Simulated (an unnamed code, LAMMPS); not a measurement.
## A frame of liquid Si from 1770 K, run at 300 K (115 atoms) in motion

Aim: follow a frame of liquid Si from 1770 K, run at 300 K (115 atoms) for a short time with forces from DFT, then look at structure and electrons in the last frame.

Main program and level: unnamed code; Kohn-Sham DFT, PBE, PAW (set soft_2), plane waves.

## 1. Starting point

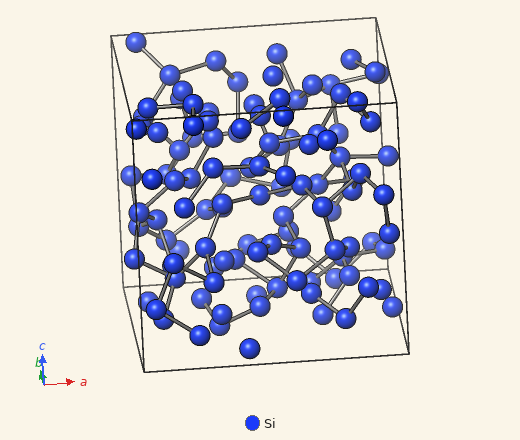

Start, viewed slightly off an axis; silicon blue. Bonds to atoms that aren't drawn are left out. Some periodic images of atoms are drawn too.

The cell holds 115 atoms: 115 Si. Its edges and angles: a = 12.779 Å, b = 12.779 Å, c = 12.779 Å, α = 90.0°, β = 90.0°, γ = 90.0°. 115 atoms (115 Si) placed at random at 2.57 g/cm³, melted at 2500 K for 20 ps at fixed volume with the modified Tersoff potential (Kumagai, Izumi, Hara and Sakai, Comput. Mater. Sci. 39, 457 (2007)). Snapshot at the end of a hold of 20 ps at 1770 K and fixed volume.

What the set-up can't give: The network of bonds at the start is that of the classical potential that made the cell. The cell was made at 1770 K but the dynamics is set to 300 K: the trajectory isn't one at 1770 K. The Brillouin zone is sampled at Γ only, in a cell whose shortest periodic width is 13 Å.

## 2. Making the structure

A classical potential supplies the starting structure, since it reaches far longer times than DFT.

This step: classical MD, modified Tersoff potential (Kumagai, Izumi, Hara and Sakai, Comput. Mater. Sci. 39, 457 (2007)) (LAMMPS 22 Jul 2025 - Update 4).

File in.lmp:

```
# melt-quench of Si115
units metal
atom_style atomic
boundary p p p
region box block 0 12.7790 0 12.7790 0 12.7790
create_box 1 box
mass 1 28.0850   # Si
create_atoms 1 random 115 318855 NULL overlap 1.89 maxtry 2000
pair_style tersoff/mod
pair_coeff * * Si.tersoff.mod Si
neigh_modify delay 0 every 1 check yes
thermo_style custom step time temp pe press density
thermo_modify norm yes
timestep 0.001
thermo 100
min_style cg
minimize 1e-4 1e-4 200 2000
reset_timestep 0
velocity all create 2500 318856 mom yes dist gaussian
fix lim all nve/limit 0.05
fix lan all langevin 2500 2500 0.1 318857 zero yes
thermo 500
run 1000 post no
unfix lim
unfix lan
thermo 3333
fix md all nvt temp 2500 2500 0.1
run 20000 post no
unfix md
thermo 3333
fix md all nvt temp 2500 1770 0.1
run 10000 post no
unfix md
compute msd all msd com yes
thermo 5000
fix md all nvt temp 1770 1770 0.1
run 20000 post no
print "== T1770: mean square displacement over the hold $(c_msd[4]:%.2f) A^2"
unfix md
uncompute msd
write_dump all custom T1770.dump id type xs ys zs modify sort id
```

Run with:

```bash
$ lmp -in in.lmp -log none -nocite
```

Numbers of over 12 decimals in the logs are rounded to 6 here.

Log:

```text
LAMMPS (22 Jul 2025 - Update 4)
Created orthogonal box = (0 0 0) to (12.779 12.779 12.779)
Created 115 atoms
   Step          Time           Temp          PotEng         Press         Density
         0   0              0             -2.533998       313383.39      2.5699858
        79   0.079          0             -4.2515057      25256.251      2.5699858
Minimization stats:
  Stopping criterion = energy tolerance
  Energy initial, next-to-last, final =
     -2.53399803459842  -4.25108351877638  -4.25150565884162
  Force two-norm initial, final = 105.28736 0.94162992
  Iterations, force evaluations = 79 114
   Step          Time           Temp          PotEng         Press         Density
         0   0              2500          -4.2515057      44111.748      2.5699858
       500   0.5            2671.4097     -3.8541043      4905.1436      2.5699858
      1000   1              2440.958      -3.8644306      11737.63       2.5699858
   Step          Time           Temp          PotEng         Press         Density
      1000   1              2440.958      -3.8644306      11737.63       2.5699858
      3333   3.333          2534.4533     -3.9259348     -19519.08       2.5699858
      6666   6.666          2785.056      -3.8884348      5414.9621      2.5699858
      9999   9.999          2683.9057     -3.8492528      2365.5579      2.5699858
     13332   13.332         2645.459      -3.8709259     -8769.8917      2.5699858
     16665   16.665         2374.5063     -3.9010892      10358.428      2.5699858
     19998   19.998         2659.9716     -3.8585561     -2205.541       2.5699858
[... 1 line left out ...]
   Step          Time           Temp          PotEng         Press         Density
[... 5 lines left out ...]
   Step          Time           Temp          PotEng         Press         Density
[... 2 lines left out ...]
     40000   40             1902.9794     -3.9680995      1172.4138      2.5699858
     45000   45             1690.3515     -3.9741965     -5747.1683      2.5699858
     50000   50             1728.3937     -3.9817687      16312.937      2.5699858
     51000   51             1675.785      -4.0177442     -22994.894      2.5699858
== T1770: mean square displacement over the hold 100.17 A^2
```

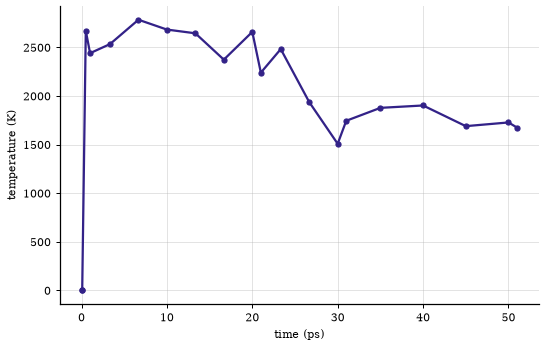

Temperature against time.

## 3. Single point at the start

The forces at the start show how far the geometry lies from a minimum of this functional.

File input.yaml:

```yaml
crystal:
  lattice:
    - [12.779, 0.0, 0.0]
    - [0.0, 12.779, 0.0]
    - [0.0, 0.0, 12.779]
  atoms:
    - { symbol: Si, position: [0.49623, 0.43912, 0.52088] }
    - { symbol: Si, position: [0.33011, 0.73917, 0.14382] }
    - { symbol: Si, position: [0.31778, 0.85279, 0.3358] }
    - { symbol: Si, position: [0.17617, 0.41505, 0.60936] }
    - { symbol: Si, position: [0.84108, 0.39775, 0.52832] }
    - { symbol: Si, position: [0.64041, 0.45706, 0.29286] }
    - { symbol: Si, position: [0.09325, 0.77932, 0.74373] }
    - { symbol: Si, position: [0.31269, 0.39925, 0.84225] }
    - { symbol: Si, position: [0.05819, 0.01531, 0.24032] }
    - { symbol: Si, position: [0.0521, 0.72378, 0.33186] }
    - { symbol: Si, position: [0.31066, 0.2233, 0.71441] }
    - { symbol: Si, position: [0.79296, 0.88887, 0.01493] }
    - { symbol: Si, position: [0.48789, 0.25894, 0.69771] }
    - { symbol: Si, position: [0.26906, 0.2462, 0.39299] }
    - { symbol: Si, position: [0.50976, 0.40246, 0.84822] }
    - { symbol: Si, position: [0.6107, 0.95569, 0.37104] }
    - { symbol: Si, position: [0.81275, 0.57523, 0.60273] }
    - { symbol: Si, position: [0.20304, 0.81114, 0.89279] }
    - { symbol: Si, position: [0.50556, 0.68267, 0.79663] }
    - { symbol: Si, position: [0.23394, 0.60114, 0.89896] }
    - { symbol: Si, position: [0.96252, 0.60553, 0.92025] }
    - { symbol: Si, position: [0.11257, 0.57678, 0.40352] }
    - { symbol: Si, position: [0.42106, 0.17735, 0.87981] }
    - { symbol: Si, position: [0.80822, 0.65024, 0.18368] }
    - { symbol: Si, position: [0.15801, 0.49424, 0.2456] }
    - { symbol: Si, position: [0.07102, 0.59653, 0.77368] }
    - { symbol: Si, position: [0.19077, 0.14513, 0.59076] }
    - { symbol: Si, position: [0.73027, 0.66697, 0.46961] }
    - { symbol: Si, position: [0.618, 0.76916, 0.2562] }
    - { symbol: Si, position: [0.93918, 0.07736, 0.61176] }
    - { symbol: Si, position: [0.67688, 0.79904, 0.76387] }
    - { symbol: Si, position: [0.86473, 0.19465, 0.94765] }
    - { symbol: Si, position: [0.2885, 0.99372, 0.5779] }
    - { symbol: Si, position: [0.71007, 0.42472, 0.03426] }
    - { symbol: Si, position: [0.87347, 0.78848, 0.43753] }
    - { symbol: Si, position: [0.65347, 0.96578, 0.55229] }
    - { symbol: Si, position: [0.31816, 0.40096, 0.02771] }
    - { symbol: Si, position: [0.9176, 0.3058, 0.82656] }
    - { symbol: Si, position: [0.99326, 0.90111, 0.81111] }
    - { symbol: Si, position: [0.68799, 0.72203, 0.06361] }
    - { symbol: Si, position: [0.65044, 0.35195, 0.57842] }
    - { symbol: Si, position: [0.5742, 0.04716, 0.96125] }
    - { symbol: Si, position: [0.42328, 0.97288, 0.41854] }
    - { symbol: Si, position: [0.59858, 0.10887, 0.28412] }
    - { symbol: Si, position: [0.54724, 0.52347, 0.6957] }
    - { symbol: Si, position: [0.73643, 0.06642, 0.8473] }
    - { symbol: Si, position: [0.06434, 0.56366, 0.08515] }
    - { symbol: Si, position: [0.00334, 0.3058, 0.34725] }
    - { symbol: Si, position: [0.21659, 0.99944, 0.13067] }
    - { symbol: Si, position: [0.03742, 0.42929, 0.48681] }
    - { symbol: Si, position: [0.47712, 0.63842, 0.56357] }
    - { symbol: Si, position: [0.39763, 0.55848, 0.23211] }
    - { symbol: Si, position: [0.08819, 0.92491, 0.99364] }
    - { symbol: Si, position: [0.34615, 0.3918, 0.28542] }
    - { symbol: Si, position: [0.15445, 0.31572, 0.25681] }
    - { symbol: Si, position: [0.24747, 0.94867, 0.74978] }
    - { symbol: Si, position: [0.59158, 0.61163, 0.37074] }
    - { symbol: Si, position: [0.77763, 0.14045, 0.10988] }
    - { symbol: Si, position: [0.57695, 0.26064, 0.95858] }
    - { symbol: Si, position: [0.17849, 0.88914, 0.47333] }
    - { symbol: Si, position: [0.06874, 0.04799, 0.74696] }
    - { symbol: Si, position: [0.12173, 0.42329, 0.80227] }
    - { symbol: Si, position: [0.40367, 0.02994, 0.05476] }
    - { symbol: Si, position: [0.86567, 0.24382, 0.64596] }
    - { symbol: Si, position: [0.59914, 0.77315, 0.59715] }
    - { symbol: Si, position: [0.08109, 0.29248, 0.94689] }
    - { symbol: Si, position: [0.75302, 0.19144, 0.36784] }
    - { symbol: Si, position: [0.78785, 0.86594, 0.29067] }
    - { symbol: Si, position: [0.13395, 0.03797, 0.41024] }
    - { symbol: Si, position: [0.26494, 0.55634, 0.0857] }
    - { symbol: Si, position: [0.61369, 0.86933, 0.9285] }
    - { symbol: Si, position: [0.83246, 0.93032, 0.57425] }
    - { symbol: Si, position: [0.52268, 0.32647, 0.36095] }
    - { symbol: Si, position: [0.65932, 0.99131, 0.11354] }
    - { symbol: Si, position: [0.48554, 0.75868, 0.01298] }
    - { symbol: Si, position: [0.92379, 0.25952, 0.17439] }
    - { symbol: Si, position: [0.222, 0.76644, 0.60791] }
    - { symbol: Si, position: [0.94034, 0.90776, 0.14143] }
    [... 31 atom lines left out ...]
    - { symbol: Si, position: [0.97407, 0.72869, 0.17258] }
    - { symbol: Si, position: [0.33816, 0.56451, 0.7197] }
    - { symbol: Si, position: [0.46974, 0.86989, 0.17923] }
    - { symbol: Si, position: [0.24804, 0.23236, 0.96913] }
    - { symbol: Si, position: [0.33979, 0.77688, 0.7449] }
    - { symbol: Si, position: [0.67908, 0.25566, 0.77096] }
kpoints:
  mp_grid: { grid: [1, 1, 1] }
hamiltonian:
  xc: pbe
scf:
  occupations: { method: fermi_dirac, width: 0.025 }
output:
  forces: true
```

Run with:

```bash
$ dft run input.yaml --threads 4 --pin off --max-ram 8192MiB --backend cpu --events-out ev --progress --plain --runs-dir out
```

Log:

```text
Engine: dft, aarch64-unknown-linux-gnu
Pseudopotentials: kind: paw
Pseudopotential: Si, paw, valence charge 4, recommended cutoff 420 eV (normal), Si.paw
[... 5 lines on functional and potentials left out ...]
Crystal: 115 atoms, lattice volume = 2086.847 Å³
Basis set: ecut = 420 eV, 40651 PW (Γ), exchange–correlation on 180×180×180 points (8 copies of the dense FFT grid, shifted against one another)
Bands: 345, of which v1, the nominal top of the filled ones, is band 230 counted from 1 (229 counted from 0)
Symmetry: 1 space group operations
Space group: P1 (ITA 1), of the structure as read, at distance tolerance 1.3e-4 Å
k-points: 1
[... 3 lines on functional and potentials left out ...]
Initial density: superposition of atomic densities (neutral atoms: chi_scale 0, normalization atom), corrected by the library's trained network
Initial wavefunctions: pseudopotential atomic-orbital guess
Functional: x = pbe(κ = 0.804, μ = 0.219515), c = pbe(β = 0.066725)
SCF iter   1: F=—  HF=-73059.152707 eV  |F-HF|=—  |Δ(HF+E_count)|=         —  Δρ=4.41e-3  dr2=1.41e0  ethr=1.77e-3  ⟨swp⟩=6.0  Hψ=1616  notcnv=0  defer=42
preconditioner: auto → Kerker (q_TF=auto, 2.120 Å⁻¹)  [metal: Δε(μ)=0.045 eV  Ē_g=7.444 eV  σ=0.025 eV  W_gap=0.41  n_scr=340 (ndim 8)  ℏωp=17.4 eV  f_vac=0.000  D(μ)=53.94/eV (n_scr^D=364)]
SCF iter   2: F=—  HF=-73059.021261 eV  |F-HF|=—  |Δ(HF+E_count)|=   1.31e-1  Δρ=2.51e-3  dr2=3.85e-1  ethr=3.06e-4  ⟨swp⟩=1.0  Hψ=397  notcnv=0  defer=80
SCF iter   3: F=—  HF=-73058.971766 eV  |F-HF|=—  |Δ(HF+E_count)|=   4.95e-2  Δρ=4.14e-4  dr2=6.44e-3  ethr=8.38e-5  ⟨swp⟩=3.0  Hψ=471  notcnv=0  defer=91
SCF iter   4: F=—  HF=-73058.971972 eV  |F-HF|=—  |Δ(HF+E_count)|=   2.05e-4  Δρ=1.16e-4  dr2=1.16e-3  ethr=1.40e-6  ⟨swp⟩=2.0  Hψ=479  notcnv=0  defer=91
SCF iter   5: F=—  HF=-73058.972042 eV  |F-HF|=—  |Δ(HF+E_count)|=   7.07e-5  Δρ=4.43e-5  dr2=1.27e-4  ethr=2.53e-7  ⟨swp⟩=3.0  Hψ=515  notcnv=0  defer=91
SCF iter   6: F=—  HF=-73058.972101 eV  |F-HF|=—  |Δ(HF+E_count)|=   5.86e-5  Δρ=1.45e-5  dr2=2.15e-5  ethr=2.76e-8  ⟨swp⟩=2.0  Hψ=423  notcnv=0  defer=91
SCF iter   7: F=—  HF=-73058.972040 eV  |F-HF|=—  |Δ(HF+E_count)|=   6.08e-5  Δρ=6.06e-6  dr2=2.65e-6  ethr=4.68e-9  ⟨swp⟩=2.0  Hψ=514  notcnv=0  defer=91
SCF iter   8: F=—  HF=-73058.972041 eV  |F-HF|=—  |Δ(HF+E_count)|=   1.24e-6  Δρ=2.04e-6  dr2=3.73e-7  ethr=5.77e-10  ⟨swp⟩=2.0  Hψ=423  notcnv=0  defer=91
SCF iter   9: F=-73058.972041 eV  HF=-73058.972041 eV  |F-HF|=3.22e-9  |Δ(HF+E_count)|=   1.38e-7  Δρ=7.29e-7  dr2=3.88e-8  ethr=2.17e-11  ⟨swp⟩=4.0  Hψ=1041  notcnv=0
SCF 1 converged in 9 iterations: F = -73058.972041 eV  dr2 = 3.88e-8
  greatest PAW one-centre occupation: 0.700 electrons in one spin orbital (limit 2), on the Si atom at site 19 (counted from 0), in its partial waves of l = 0
SCF converged after 9 iterations
Free energy (F): -73058.972041 eV
Harris-Foulkes:  -73058.972041 eV  (|F-HF|=3.22e-9)
Internal energy: -73058.852265 eV  (E = F + TS)
E sigma→0 (E₀):  -73058.912153 eV
Entropy (-TS):   -0.119777 eV (-1.042 meV/atom)
Fermi energy:    7.510293 eV
--- Per-component energies (eV) ---
  E_band       = 1042.708600
  E_kinetic    = 4581.302641
  E_local      = -2470.318443  (includes V_loc(G=0)·N_el)
  E_nonlocal   = 2959.782207
  E_hartree    = 794.633865
  E_xc         = -6350.039818
  E_vxc        = -5377.568211  (∫ρ·V_xc dr)
  E_paw        = -58921.346713  (= ΣΔE_a)
  E_vpaw       = -239.754752  (= ΣTr[D̂ρ^β])
  E_aug_tail   = 0.000782  (compensation charges beyond the density's cutoff)
  E_ewald      = -13652.866788
  E_smearing   = -0.119777  (= −TS)
  E_closure    = -0.000000  (closes the sum)
  Σ components = -73058.972041   (vs F -73058.972041, Δ=0.00e0)
--- Forces (eV/Å), atoms counted from 1 ---
  atom   1  Si    -0.44522385    -0.15082074     0.02202293
  atom   2  Si    -0.34005242    -0.49649109     0.06925426
  atom   3  Si    -0.49200451    -0.97288420    -0.20271063
  atom   4  Si     0.08375274    -1.55240451     0.41816294
  atom   5  Si    -0.19432824    -0.10376925    -0.33977821
  atom   6  Si     0.57329849    -0.38333649    -0.55121083
  atom   7  Si     1.12132708    -1.28015902    -1.21187714
  atom   8  Si     0.14870967     0.01545380    -0.98754408
  atom   9  Si    -0.20611327     0.11962814     0.34932342
  atom  10  Si    -0.50872657     0.42315317     0.81727421
  atom  11  Si    -0.77306844     0.57271259     0.19007304
  atom  12  Si    -0.68234968     0.23351452     0.76121263
  atom  13  Si     1.13349424     0.19344977    -0.33649646
  atom  14  Si    -0.44219584     0.57920526     0.42816498
[...]
atom 114  Si     1.46144092    -0.79386950     0.06497395
  atom 115  Si     0.47673560    -0.21061780     0.07999045
  max |Σ_I F_I| component: 1.97e-5 eV/Å
```

Elapsed: 18 s, on 4 threads of Arm Neoverse V1, shared host; peak memory 2.2 GiB.

The run gave:

- free energy: -73058.9720 eV
- free energy per atom: -635.2954 eV/atom
- SCF cycles: 9
- r.m.s. force component: 0.7474 eV/Å
- longest force: 3.456 eV/Å
- Fermi energy: 7.51 eV

The r.m.s. force component of 0.75 eV/Å sets the starting point.

Neighbours are counted within 3.02 Å (Si-Si).

Length of the force by element and coordination:

| element | coordination | atoms | mean length of the force (eV/Å) | spread | least | most |
| --- | --- | --- | --- | --- | --- | --- |
| Si | all | 115 | 1.13 | 0.636 | 0.315 | 3.46 |
| Si | 4 | 11 | 1.37 | 0.841 | 0.373 | 2.88 |
| Si | 5 | 41 | 1.18 | 0.625 | 0.350 | 2.77 |
| Si | 6 | 37 | 1.13 | 0.618 | 0.315 | 3.46 |
| Si | 7 | 20 | 0.958 | 0.566 | 0.382 | 3.00 |
| Si | 8 | 5 | 0.785 | 0.222 | 0.540 | 1.19 |
| Si | 9 | 1 | 1.27 | 0 | 1.27 | 1.27 |

[end of part 1 of 3]

[Logs are printed without paths, hosts, clocks, repeated set-up lines and the standing remarks that a program may print on its own settings, such as how far it seeks lower states.]

[Hosts, paths, dates, database ids (printed as entryN), source tags and the programs' standing remarks are cut or masked in the printed files.]
